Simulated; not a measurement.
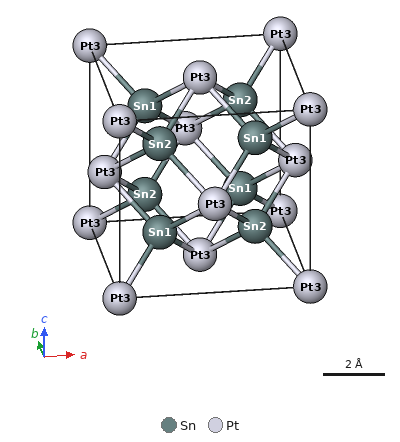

The structure (ball-and-stick view of the cell 4 times as large as that of the calculation, set on its symmetry axes, seen at an oblique angle; atoms are numbered from 1 in the order of the input). An atom can appear more than once, as a periodic image.

## Run report: Sn₂Pt, single-point calculation

System: Sn₂Pt (Fm-3m, 3 atoms in the cell).
Method: DFT PBE, scalar-relativistic, plane waves, PAW, no spin polarisation.

The structure derives from an entry of the Crystallography Open Database. Figures and captions count atoms from 1; the log counts them from 0 in places.

## The input
```yaml
crystal:
  lattice:
    - [0.0, 3.2124999369, 3.2124999369]
    - [3.2124999369, 0.0, 3.2124999369]
    - [3.2124999369, 3.2124999369, 0.0]
  atoms:
    - { symbol: Sn, position: [0.25, 0.25, 0.25] }
    - { symbol: Sn, position: [0.75, 0.75, 0.75] }
    - { symbol: Pt, position: [0.0, 0.0, 0.0] }
basis:
  ecutwfc: 420
  ecutrho_ratio: 4
kpoints:
  mp_grid: { grid: [10, 10, 10] }
hamiltonian:
  xc: pbe
scf:
  occupations: { method: gaussian, width: 0.05 }
output:
  forces: true
  stress: true
  eigenvalues: true
```

Machine: 4 threads of Intel Xeon (Granite Rapids), 16 GiB of memory available, shared host.

Run as:
```bash
dft run input.yaml --threads 4 --pin off --max-ram 9216MiB --backend cpu --events-out ev --progress --plain --runs-dir out
```

## Output
```
Engine: dft, x86_64-unknown-linux-gnu
Pseudopotentials: kind: paw
Pseudopotential: Sn, paw, valence charge 14, recommended cutoff 420 eV (normal), Sn.paw
Pseudopotential: Pt, paw, valence charge 18, recommended cutoff 420 eV (normal), Pt.paw
Functional definition: PBE
  parameter kappa = 0.804
  parameter beta = 0.06672455060314922
  exchange = pbe_x(kappa = kappa, mu = beta*pi^2/3)
  correlation = pbe_c(beta = beta)
Crystal: 3 atoms, lattice volume = 66.307 Å³
Basis set: ecut = 420 eV, 1291 PW (Γ), exchange–correlation on 64×64×64 points (8 copies of the dense FFT grid, shifted against one another)
Bands: 28, of which v1, the nominal top of the filled ones, is band 23 counted from 1 (22 counted from 0)
Symmetry: 48 space group operations
Space group: Fm-3m (ITA 225), of the structure as read, at distance tolerance 4.0e-5 Å
k-points: 47 of 1000
Non-local potential: Sn, projectors of the file, l = 0: 2, l = 1: 2, l = 2: 2, l = 3: 2
Non-local potential: Pt, projectors of the file, l = 0: 3, l = 1: 2, l = 2: 2, l = 3: 1
PAW form: soft (Blöchl's): semilocal exchange-correlation on the pseudo side does not see the compensation charge
PAW one-centre angular grid: Sn, 590 points (default); XC on 64 Gauss nodes
PAW one-centre angular grid: Pt, 590 points (default); XC on 64 Gauss nodes
Initial density: superposition of atomic densities (neutral atoms: chi_scale 0, normalization atom), corrected by the library's trained network
Initial wavefunctions: pseudopotential atomic-orbital guess
Functional: x = pbe(κ = 0.804, μ = 0.2195149727645171), c = pbe(β = 0.06672455060314922)
SCF iter   1: F=—  HF=-24572.698711 eV  |F-HF|=—  |Δ(HF+E_count)|=         —  Δρ=4.29e-3  dr2=2.30e-2  ethr=1.77e-3  ⟨swp⟩=6.5  Hψ=5719  notcnv=0
preconditioner: auto → LDOS  [insulator: Δε(μ)=0.140 eV  Ē_g=17.191 eV  σ=0.050 eV  W_gap=0.72  n_scr=14 (ndim 8)  ℏωp=28.1 eV  f_vac=0.043  D(μ)=1.09/eV (n_scr^D=8)  ε∞_Penn≈3.7  β→1.0]
SCF iter   2: F=—  HF=-24572.695234 eV  |F-HF|=—  |Δ(HF+E_count)|=   3.48e-3  Δρ=2.25e-3  dr2=3.71e-3  ethr=5.01e-5  ⟨swp⟩=2.0  Hψ=2248  notcnv=0  defer=35
SCF iter   3: F=—  HF=-24572.694488 eV  |F-HF|=—  |Δ(HF+E_count)|=   7.46e-4  Δρ=4.48e-4  dr2=1.49e-4  ethr=8.06e-6  ⟨swp⟩=2.0  Hψ=2284  notcnv=0  defer=35
SCF iter   4: F=—  HF=-24572.694458 eV  |F-HF|=—  |Δ(HF+E_count)|=   3.00e-5  Δρ=4.32e-5  dr2=1.83e-6  ethr=3.24e-7  ⟨swp⟩=2.1  Hψ=2125  notcnv=0  defer=35
SCF iter   5: F=—  HF=-24572.694464 eV  |F-HF|=—  |Δ(HF+E_count)|=   6.18e-6  Δρ=2.04e-5  dr2=2.10e-7  ethr=3.99e-9  ⟨swp⟩=2.0  Hψ=2173  notcnv=0  defer=35
SCF iter   6: F=-24572.694464 eV  HF=-24572.694464 eV  |F-HF|=1.22e-9  |Δ(HF+E_count)|=   3.94e-8  Δρ=2.98e-6  dr2=6.38e-9  ethr=2.17e-10  ⟨swp⟩=7.1  Hψ=5493  notcnv=0
SCF 1 converged in 6 iterations: F = -24572.694464 eV  dr2 = 6.38e-9
  greatest PAW one-centre occupation: 1.000 electrons in one spin orbital (limit 2), on the Pt atom at site 2 (counted from 0), in its partial waves of l = 0
SCF converged after 6 iterations
Free energy (F): -24572.694464 eV
Harris-Foulkes:  -24572.694464 eV  (|F-HF|=1.22e-9)
Internal energy: -24572.693062 eV  (E = F + TS)
E sigma→0 (E₀):  -24572.693763 eV
Entropy (-TS):   -0.001402 eV (-0.467 meV/atom)
Fermi energy:    14.710484 eV
--- Per-component energies (eV) ---
  E_band       = -363.616092
  E_kinetic    = 1016.309551
  E_local      = -3791.670594  (includes V_loc(G=0)·N_el)
  E_nonlocal   = 135.253227
  E_hartree    = 1889.744501
  E_xc         = -1028.589326
  E_vxc        = -497.554966  (∫ρ·V_xc dr)
  E_paw        = -17730.569682  (= ΣΔE_a)
  E_vpaw       = -1005.445193  (= ΣTr[D̂ρ^β])
  E_aug_tail   = 0.000198  (compensation charges beyond the density's cutoff)
  E_ewald      = -5063.170938
  E_smearing   = -0.001402  (= −TS)
  E_closure    = -0.000000  (closes the sum)
  Σ components = -24572.694464   (vs F -24572.694464, Δ=0.00e0)
--- Forces (eV/Å), atoms counted from 1 ---
  atom   1  Sn     0.00000000     0.00000000    -0.00000000
  atom   2  Sn    -0.00000000     0.00000000    -0.00000000
  atom   3  Pt    -0.00000000     0.00000000     0.00000000
  max |Σ_I F_I| component: 4.63e-17 eV/Å
--- Stress (GPa, compression-positive) ---
        6.569619       0.000000      -0.000000
       -0.000000       6.569619       0.000000
        0.000000      -0.000000       6.569619
  P = ⅓ Tr σ = 6.5696 GPa (65.696 kbar)
--- Band table (eV; the first three rows and the last of 47) ---
  k-point 0: bands = ["-84.3073", "-38.5526", "-38.5526", "-38.5526", "-7.3096", "-7.3096", "-7.2068", "-7.2068", "-7.2068", "-7.0633", "-7.0633", "-7.0633", "-6.9461", "-6.9461", "2.8179", "9.3234", "9.3234", "9.3234", "10.9972", "10.9972", "11.7773", "17.0714", "17.0714", "17.0714", "17.3888", "17.3888", "17.3888", "18.6517"]
  k-point 1: bands = ["-84.3073", "-38.5527", "-38.5526", "-38.5526", "-7.3009", "-7.3009", "-7.2056", "-7.2031", "-7.2031", "-7.0665", "-7.0665", "-7.0654", "-6.9553", "-6.9553", "2.9369", "8.9615", "9.3758", "9.3758", "10.9694", "10.9694", "12.1527", "15.4750", "16.4157", "16.4157", "17.6979", "17.7211", "17.7211", "18.5949"]
  k-point 2: bands = ["-84.3073", "-38.5528", "-38.5526", "-38.5526", "-7.2754", "-7.2754", "-7.2003", "-7.1925", "-7.1925", "-7.0761", "-7.0761", "-7.0731", "-6.9819", "-6.9819", "3.2881", "8.2421", "9.5126", "9.5126", "10.9153", "10.9153", "12.5570", "14.1300", "15.5843", "15.5843", "17.1932", "17.7028", "17.7028", "18.9278"]
  k-point 46: bands = ["-84.3073", "-38.5531", "-38.5529", "-38.5527", "-7.2431", "-7.2126", "-7.2024", "-7.1633", "-7.1302", "-7.1282", "-7.1069", "-7.0779", "-7.0542", "-7.0112", "6.3200", "6.6515", "8.2638", "9.3635", "10.7189", "10.8655", "11.0211", "11.1174", "12.3642", "15.9551", "17.8492", "18.4177", "20.4249", "21.1563"]
```

## Key numbers

```tsv
quantity	value
outcome	converged
space group (tolerance 0.01 Å)	Fm-3m (225)
electrons treated	46
free energy	−24572.6945 eV
Fermi energy	14.710 eV
gap on the k-point mesh	none (metallic)
pressure	6.57 GPa
largest force (length of the vector)	under 0.001 eV/Å
wall time	0.66 s (CPU time 2.2 s)
peak memory	0.45 GiB
```

## Notes

Spin–orbit coupling is left out, which matters for Pt. The cell is under a pressure of 6.6 GPa at this level, so it is not at its equilibrium volume.
